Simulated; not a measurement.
# Yb: valence-band photoemission, part 2 of 4

Aim: the valence spectrum of Yb from He I to hard X-rays, and which orbitals make each feature.

DFT, PBE, plane-wave PAW, default files, scalar-relativistic (the session's first sound run).

So far. Step 2 (Self-consistent run, DOS and bands): The starting moments died away, so the state found is non-magnetic. At the Fermi level the DOS is 0.87 states/eV a cell, and on the broadened curves Yb 5d holds 75 % of the total there.

## Step 3: With spin–orbit coupling

This step: DFT, PBE, plane-wave PAW, default files, with spin-orbit coupling.

Spin–orbit coupling splits and shifts levels of heavy atoms, so the bands are solved again with spinors.

input.yaml reads:

```yaml
crystal:
  lattice:
    - [0.0, 2.7431, 2.7431]
    - [2.7431, 0.0, 2.7431]
    - [2.7431, 2.7431, 0.0]
  atoms:
    - { symbol: Yb, position: [0.0, 0.0, 0.0], spin: 1.0, spin_axis: [0, 0, 1] }
magnetization:
  noncollinear: true
  spin_orbit: true
kpoints:
  mp_grid: { grid: [14, 14, 14] }
  band_path:
    path:
      - [[0.0, 0.0, 0.0], [0.5, 0.0, 0.5], [0.625, 0.25, 0.625]]
      - [[0.375, 0.375, 0.75], [0.0, 0.0, 0.0], [0.5, 0.5, 0.5], [0.5, 0.25, 0.75], [0.5, 0.0, 0.5]]
    npoints: 15
scf:
  occupations: { method: fermi_dirac, width: 0.05 }
  n_extra_bands: 16
hamiltonian:
  xc: pbe
  pseudopotentials: { kind: paw_fr }
output:
  forces: true
  stress: true
  dos:
    projected: true
    de: 0.05
    e_range: [-36, 12]
    nscf_kmesh: { grid: [22, 22, 22] }
    method: { smearing: { sigma: 0.08, scheme: gaussian } }
  fatbands: true
```

Command:

```bash
$ dft run input.yaml --threads 2 --pin off --max-ram 4096MiB --backend cpu --events-out ev --progress --plain --runs-dir out
```

Numbers of over 12 decimals in the logs are rounded to 6 here.

Log:

```text
Warning: output.stress: scf.convergence.dr2_threshold = 1e-7 eV (the SCF's general default) is looser than the 1e-10 eV advised for a printed stress (1e-10 eV for each atom of the cell: 1). What an SCF threshold leaves in a stress goes as its square root, and in the free energy as the threshold itself, and one threshold admits the most on a small cell: [figures from the program's tests cut] Set scf.convergence.dr2_threshold to 1e-10 eV or tighter. The threshold is an SCF's pass mark: one that does not reach it within its budget of iterations ends unconverged, or closes short of it on a stop that the run arms, and scf.convergence.dr2_threshold's page says what that costs each kind of run
[...]
Crystal: 1 atoms, lattice volume = 41.281 Å³
Basis set: ecut = 420 eV, 869 PW (Γ), exchange–correlation on 54×54×54 points (8 copies of the dense FFT grid, shifted against one another)
Bands: 40, of which v1, the nominal top of the filled ones, is band 24 counted from 1 (23 counted from 0)
Symmetry: 8 space group operations + 8 with time reversal
[...]
k-points: 244 of 2744 (time reversal used)
Projection manifold: j_resolved (fully-relativistic pseudo-atomic orbitals)
[...]
Starting moments: Σ|m| = 1 μB on 1 of 1 site
[...]
SCF iter   1: F=—  HF=-13810.821670 eV  |F-HF|=—  |Δ(HF+E_count)|=         —  Δρ=8.95e-2  dr2=1.65e-1  dr2_m=7.58e-1  ethr=7.63e-4  |M|=1.86e-1 ∫|m|=1.87e-1 μB  |m|>n=0.0e0 m-floor=0.0e0 τ_xc=0.0e0 mc-row=0.0e0  β_m=0.30  ⟨swp⟩=2.6  Hψ=68472  notcnv=0
[...]
spin=Noncollinear: Kerker preconditioning applied to the charge; magnetization (m_x, m_y, m_z) channels mix plain (no charge-response kernel on spin).
SCF iter   2: F=—  HF=-13811.001405 eV  |F-HF|=—  |Δ(HF+E_count)|=   1.80e-1  Δρ=9.84e-2  dr2=3.51e0  dr2_m=3.56e-2  ethr=6.86e-4  |M|=7.08e-1 ∫|m|=7.14e-1 μB  |m|>n=0.0e0 m-floor=0.0e0 τ_xc=3.1e-5 mc-row=0.0e0  β_m=0.30  ⟨swp⟩=3.6  Hψ=23783  notcnv=0
[...]
SCF iter  10: F=—  HF=-13810.904127 eV  |F-HF|=—  |Δ(HF+E_count)|=   2.14e-4  Δρ=1.03e-2  dr2=1.13e-3  dr2_m=9.99e-3  ethr=1.48e-5  |M|=6.98e-2 ∫|m|=7.08e-2 μB  |m|>n=0.0e0 m-floor=0.0e0 τ_xc=1.7e-5 mc-row=0.0e0  β_m=0.30  ⟨swp⟩=1.0  Hψ=8440  notcnv=0  defer=1543
[...]
spin-set hold released at iteration 10 (site moments contracting): the magnetisation degrees of freedom join the quasi-Newton model from the next iteration; the mixer history was flushed
SCF iter  11: F=—  HF=-13810.905473 eV  |F-HF|=—  |Δ(HF+E_count)|=   1.35e-3  Δρ=1.02e-2  dr2=1.21e-2  dr2_m=9.89e-3  ethr=4.69e-6  |M|=4.82e-2 ∫|m|=4.91e-2 μB  |m|>n=0.0e0 m-floor=0.0e0 τ_xc=1.3e-5 mc-row=0.0e0  β_m=0.65  ⟨swp⟩=2.8  Hψ=14716  notcnv=0  defer=1543
[...]
SCF iter  25: F=-13810.905985 eV  HF=-13810.905985 eV  |F-HF|=1.07e-9  |Δ(HF+E_count)|=  7.11e-10  Δρ=1.52e-6  dr2=8.61e-10  dr2_m=2.38e-11  ethr=1.04e-11  |M|=3.50e-5 ∫|m|=5.09e-5 μB  |m|>n=0.0e0 m-floor=0.0e0 τ_xc=2.3e-11 mc-row=0.0e0  ⟨swp⟩=3.5  Hψ=23356  notcnv=0
[...]
SCF 1 converged in 25 iterations: F = -13810.905985 eV  dr2 = 8.61e-10
[...]
NSCF: frozen V_eff on 92 k-points
[...]
SCF converged after 25 iterations
Magnetization: |M| = 0.0000 μB,  M = (+0.0000, +0.0000, +0.0000) μB
Absolute magnetization: 0.0001 μB (∫|m|, with the PAW one-centre terms)
  site 0: m = (+0.0000, +0.0000, +0.0000) μB, |m| = 0.0000 μB  (R = 1.60 Å)
Free energy (F): -13810.905985 eV
[...]
Internal energy: -13810.873118 eV  (E = F + TS)
E sigma→0 (E₀):  -13810.889552 eV
Entropy (-TS):   -0.032867 eV (-32.867 meV/atom)
Fermi energy:    9.079311 eV
[...]
--- Stress (GPa, compression-positive) ---
       -2.697503       0.000000       0.000000
        0.000000      -2.697503       0.000000
       -0.000000      -0.000000      -2.697503
  P = ⅓ Tr σ = -2.6975 GPa (-26.975 kbar)
--- Band table (eV; the first three rows and the last of 244) ---
  k-point 0: bands = [... 20 lower, 8.8783, 8.8783, 8.8783, 8.8783, 11.6393, 11.6393, 11.6394, 11.6394, ... 12 higher]
  k-point 1: bands = [... 20 lower, 8.8758, 8.8758, 8.8767, 8.8767, 11.5332, 11.5332, 11.6852, 11.6853, ... 12 higher]
  k-point 2: bands = [... 20 lower, 8.8697, 8.8697, 8.8731, 8.8731, 11.1826, 11.1826, 11.7842, 11.7842, ... 12 higher]
  k-point 243: bands = [... 20 lower, 8.8560, 8.8560, 8.8646, 8.8646, 9.2928, 9.2929, 10.2726, 10.2727, ... 12 higher]
```

Elapsed: 4.3 min, on 2 threads of Arm Neoverse V2, shared host; peak memory 1.3 GiB.

This step gave:

- free energy: -13810.9060 eV
- energy at zero smearing: -13810.8896 eV
- smearing term TS: 0.03287 eV
- Fermi energy: 9.079 eV
- symmetry operations: 8
- pressure: -2.698 GPa
- share of occupied states in no projected shell: 0.0024 of the occupied states in the window
- DOS at the Fermi level: 1.800 states/eV/cell

Electronic bands along the path, in eV, zero at the Fermi level; # counts the bands kept:

| point | #11 | #12 | #13 | #14 | #15 | #16 | #17 | #18 |
| --- | --- | --- | --- | --- | --- | --- | --- | --- |
| Γ | -0.25 | -0.25 | -0.20 | -0.20 | -0.20 | -0.20 | 2.56 | 2.56 |
| X | -0.23 | -0.23 | -0.22 | -0.22 | -0.21 | -0.21 | 0.21 | 0.21 |
| U | -0.24 | -0.24 | -0.22 | -0.22 | -0.14 | -0.14 | 0.07 | 0.07 |
| jump to K | -0.24 | -0.24 | -0.22 | -0.22 | -0.14 | -0.14 | 0.07 | 0.07 |
| Γ | -0.25 | -0.25 | -0.20 | -0.20 | -0.20 | -0.20 | 2.56 | 2.56 |
| L | -0.25 | -0.25 | -0.23 | -0.23 | -0.20 | -0.20 | 0.07 | 0.07 |
| W | -0.25 | -0.25 | -0.23 | -0.23 | 0.00 | 0.00 | 0.54 | 0.54 |
| X | -0.23 | -0.23 | -0.22 | -0.22 | -0.21 | -0.21 | 0.21 | 0.21 |

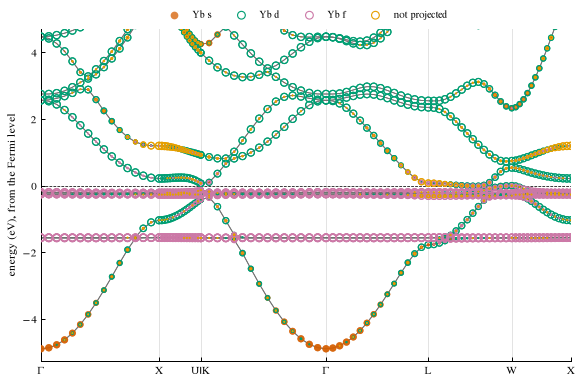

Electronic bands along the path; dots are coloured as in the legend, and their area grows with the weight.

This run's widths, added to any smearing of the DOS itself: Gaussian 0.15 eV, Lorentzian 0.05 eV plus 0.03 an eV of depth. The intensity by binding energy, zero at the Fermi level; values in % of the maximum within 13 eV:

| binding energy (eV) | 21.2 eV | 150 eV | 1486.7 eV | 5950 eV |
| --- | --- | --- | --- | --- |
| 0.0 | 25.5 | 14.7 | 14.8 | 15.2 |
| 2.5 | 8.73 | 0.482 | 0.553 | 1.12 |
| 5.0 | 0.167 | 0.0425 | 0.0470 | 0.114 |
| 7.5 | 0.0372 | 0.0156 | 0.0188 | 0.0647 |
| 10.0 | 0.0177 | 0.00855 | 0.0128 | 0.0751 |
| 12.5 | - | 0.00595 | 0.0123 | 0.105 |
| 15.0 | - | 0.00526 | 0.0159 | 0.172 |
| 17.5 | - | 0.00664 | 0.0288 | 0.352 |
| 20.0 | - | 0.0168 | 0.0933 | 1.21 |
| 22.5 | - | 0.609 | 3.69 | 48.6 |
| 25.0 | - | 0.0245 | 0.143 | 1.88 |
| 27.5 | - | 0.0376 | 0.224 | 2.94 |
| 30.0 | - | 0.0468 | 0.280 | 3.68 |

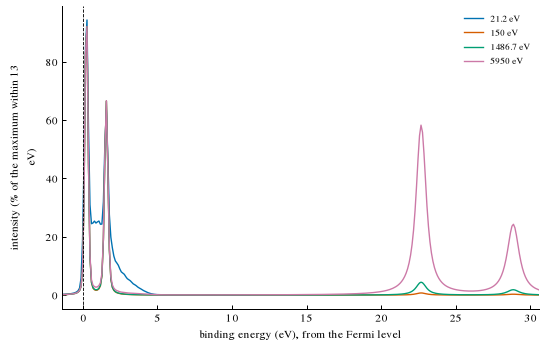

Intensity, plotted against binding energy.

Maxima picked by a test of local sharpness, so broad peaks and shoulders can be missing; peaks within 0.45 eV of a curve's cut are left out. Valence peaks, by row:

| photon energy (eV) | binding energy (eV) | height (% of the maximum within 13 eV) | main shell | its share (%) |
| --- | --- | --- | --- | --- |
| 21.2 | 1.55 | 64.45 | Yb 4f | 68.42 |
| 21.2 | 1.05 | 25.5 | Yb 5d | 94.59 |
| 21.2 | 0.75 | 25.49 | Yb 5d | 94.86 |
| 21.2 | 0.25 | 100 | Yb 4f | 65.03 |
| 150 | 1.55 | 67.81 | Yb 4f | 99.98 |
| 150 | 0.25 | 100 | Yb 4f | 99.98 |
| 1487 | 22.7 | 4.433 | Yb 5p | 99.73 |
| 1487 | 1.55 | 67.8 | Yb 4f | 99.76 |
| 1487 | 0.25 | 100 | Yb 4f | 99.74 |
| 5950 | 28.85 | 24.36 | Yb 5p | 99.93 |
| 5950 | 22.7 | 58.45 | Yb 5p | 99.9 |
| 5950 | 1.55 | 67.93 | Yb 4f | 98.38 |
| 5950 | 0.25 | 100 | Yb 4f | 98.55 |

Spectra as before, but with a recipe of its own (widths, and in some runs the light), which changes peak heights and what is resolved: Gaussian 0.15 eV, Lorentzian 0.05 eV plus 0.03 times the binding energy, unpolarised light, analyser at 54.7°, Fermi edge at 77 K; some photon energies differ too.

Side by side:

| quantity | this run | base run | difference |
| --- | --- | --- | --- |
| DOS at the Fermi level (states/eV/cell) | 1.7999 | 0.8685 | 0.931 |

The starting moments have collapsed: the run ends non-magnetic.

## Step 4: With a Hubbard U

This step: DFT, PBE+U, plane-wave PAW, default files, scalar-relativistic.

Semilocal functionals spread d and f electrons too much; a Hubbard U localises them.

input.yaml reads:

```yaml
crystal:
  lattice:
    - [0.0, 2.7431, 2.7431]
    - [2.7431, 0.0, 2.7431]
    - [2.7431, 2.7431, 0.0]
  atoms:
    - { symbol: Yb, position: [0.0, 0.0, 0.0], spin: 1.0 }
magnetization:
  spin_polarized: true
kpoints:
  mp_grid: { grid: [14, 14, 14] }
  band_path:
    path:
      - [[0.0, 0.0, 0.0], [0.5, 0.0, 0.5], [0.625, 0.25, 0.625]]
      - [[0.375, 0.375, 0.75], [0.0, 0.0, 0.0], [0.5, 0.5, 0.5], [0.5, 0.25, 0.75], [0.5, 0.0, 0.5]]
    npoints: 15
scf:
  occupations: { method: fermi_dirac, width: 0.05 }
  n_extra_bands: 8
hamiltonian:
  xc: pbe
  pseudopotentials: { kind: paw }
  hubbard: [{ species: Yb, l: f, u_eff: 6 }]
output:
  forces: true
  stress: true
  dos:
    projected: true
    de: 0.05
    e_range: [-36, 12]
    nscf_kmesh: { grid: [22, 22, 22] }
  fatbands: true
```

Log:

```text
[...]
Crystal: 1 atoms, lattice volume = 41.281 Å³
Basis set: ecut = 420 eV, 869 PW (Γ), exchange–correlation on 54×54×54 points (8 copies of the dense FFT grid, shifted against one another)
Bands: 20, of which v1, the nominal top of the filled ones, is band 12 counted from 1 (11 counted from 0)
Symmetry: 48 space group operations
[...]
k-points: 104 of 2744
[...]
SCF iter   1: F=—  HF=-13793.102889 eV  |F-HF|=—  |Δ(HF+E_count)|=         —  Δρ=4.53e-2 (↑4.53e-2 ↓8.68e-3)  dr2=1.12e0  dr2_m=1.40e-1  M=0.753 μB ∫|m|=0.753 μB  β_m=0.30  ethr=3.10e-3  ⟨swp⟩=5.5  Hψ=21014  notcnv=0  defer=18
[...]
SCF iter   1: F=—  HF=-13794.776008 eV  |F-HF|=—  |Δ(HF+E_count)|=         —  Δρ=1.56e-4 (↑6.47e-5 ↓1.56e-4)  dr2=1.27e-5  dr2_m=2.18e-6  M=0.009 μB ∫|m|=0.010 μB  ethr=9.63e-8  ⟨swp⟩=2.2  Hψ=36290  notcnv=0
iteration 1: the SCF starts in the orbital order of the open f shells that the search before it chose, by its bands or by converging an SCF in each of two, with that order's moments; no other order was found more than 0.2 meV higher (one found slightly lower counts as degenerate)
[...]
SCF iter   2: F=—  HF=-13794.776076 eV  |F-HF|=—  |Δ(HF+E_count)|=   6.73e-5  Δρ=3.07e-4 (↑3.04e-4 ↓3.07e-4)  dr2=1.20e-4  dr2_m=3.78e-7  M=0.007 μB ∫|m|=0.007 μB  β_m=0.30  ethr=5.31e-8  ⟨swp⟩=3.0  Hψ=8218  notcnv=0
[...]
SCF iter   9: F=-13794.776020 eV  HF=-13794.776020 eV  |F-HF|=8.00e-11  |Δ(HF+E_count)|=   1.77e-8  Δρ=2.91e-7 (↑2.91e-7 ↓1.91e-7)  dr2=7.90e-11  dr2_m=1.03e-11  M=0.000 μB ∫|m|=0.000 μB  ethr=7.80e-12  ⟨swp⟩=2.8  Hψ=14587  notcnv=0
SCF 1 converged in 9 iterations: F = -13794.776020 eV  dr2 = 7.90e-11
[...]
SCF converged after 28 iterations (19 of them in the search for the orbital order of the open f shells)
Magnetization: 0.0000 μB (12.0000 up, 12.0000 down)
Absolute magnetization: 0.0000 μB (∫|ρ↑−ρ↓|, with the PAW one-centre terms)
[...]
Per-site moments (μB) at R_I (Å): [(1.5043191718842251e-5, 1.600223)]
Free energy (F): -13794.776020 eV
[...]
Internal energy: -13794.767185 eV  (E = F + TS)
E sigma→0 (E₀):  -13794.771603 eV
Entropy (-TS):   -0.008835 eV (-8.835 meV/atom)
Fermi energy:    9.048808 eV
[...]
--- Stress (GPa, compression-positive) ---
       -0.357352       0.000000       0.000000
        0.000000      -0.357352       0.000000
       -0.000000      -0.000000      -0.357352
  P = ⅓ Tr σ = -0.3574 GPa (-3.574 kbar)
--- Band table (eV; the first three rows and the last of 208) ---
  k-point 0 ↑: bands = [... 8 lower, 6.6673, 6.7553, 6.7553, 6.7553, 11.9779, 11.9779, 11.9779, 13.8863, ... 4 higher]
  k-point 1 ↑: bands = [... 8 lower, 6.6705, 6.7503, 6.7503, 6.7555, 11.8195, 12.0310, 12.0310, 13.8167, ... 4 higher]
  k-point 2 ↑: bands = [... 8 lower, 6.6793, 6.7370, 6.7370, 6.7559, 11.4193, 12.1508, 12.1508, 13.6885, ... 4 higher]
  k-point 103 ↓: bands = [... 8 lower, 6.7105, 6.7156, 6.7384, 9.0406, 9.7434, 9.9460, 11.6949, 15.4675, ... 4 higher]
Occupation matrices written to <dir>
```

It took 94 s on 2 threads; peak memory 0.63 GiB; 3 min of CPU time.

Numbers from this step:

```
free energy                                    : -13794.7760 eV
energy at zero smearing                        : -13794.7716 eV
smearing term TS                               : 0.008835 eV
Fermi energy                                   : 9.049 eV
symmetry operations                            : 48
pressure                                       : -0.3574 GPa
share of occupied states in no projected shell : 0.0014 of the occupied states in the window
DOS at the Fermi level                         : 0.6356 states/eV/cell
```

The electronic bands at the labelled points (eV, zero at the Fermi level; # counts the bands kept):

| point | up #7 | up #8 | up #9 | up #10 | down #7 | down #8 | down #9 | down #10 |
| --- | --- | --- | --- | --- | --- | --- | --- | --- |
| Γ | -2.29 | -2.29 | 2.94 | 2.94 | -2.29 | -2.29 | 2.94 | 2.94 |
| X | -2.30 | -0.93 | 0.42 | 1.37 | -2.30 | -0.93 | 0.42 | 1.37 |
| U | -2.30 | -0.17 | 0.23 | 1.07 | -2.30 | -0.17 | 0.23 | 1.07 |
| jump to K | -2.30 | -0.17 | 0.23 | 1.07 | -2.30 | -0.17 | 0.23 | 1.07 |
| Γ | -2.29 | -2.29 | 2.94 | 2.94 | -2.29 | -2.29 | 2.94 | 2.94 |
| L | -2.28 | -1.65 | 0.13 | 2.73 | -2.28 | -1.65 | 0.13 | 2.73 |
| W | -2.30 | 0.08 | 0.80 | 0.80 | -2.30 | 0.08 | 0.80 | 0.80 |
| X | -2.30 | -0.93 | 0.42 | 1.37 | -2.30 | -0.93 | 0.42 | 1.37 |

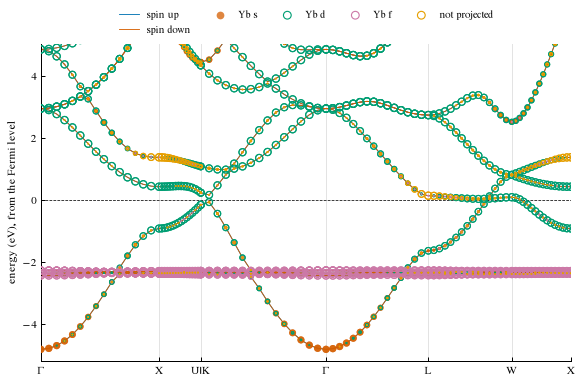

Electronic bands along the path; the two colours are the two spins; dots are coloured as in the legend, and their area grows with the weight.

The two runs compared:

| quantity | this run | base run | difference |
| --- | --- | --- | --- |
| DOS at the Fermi level (states/eV/cell) | 0.6356 | 0.8685 | -0.233 |

The starting moments have collapsed: the run ends non-magnetic.

[end of part 2 of 4]

[Logs are printed without paths, hosts, clocks, repeated set-up lines and the standing remarks that a program may print on its own settings, such as how far it seeks lower states.]

[Hosts, paths, dates, database ids (printed as entryN), source tags and the programs' standing remarks are cut or masked in the printed files.]

[Maps of the electrostatic potential energy from the program leave out the sawtooth potential of an applied field or a dipole correction, so their vacuum need not be flat; work functions include it.]

[Peak lists hold at most the 14 tallest peaks of each spectrum; further lines can be left out.]
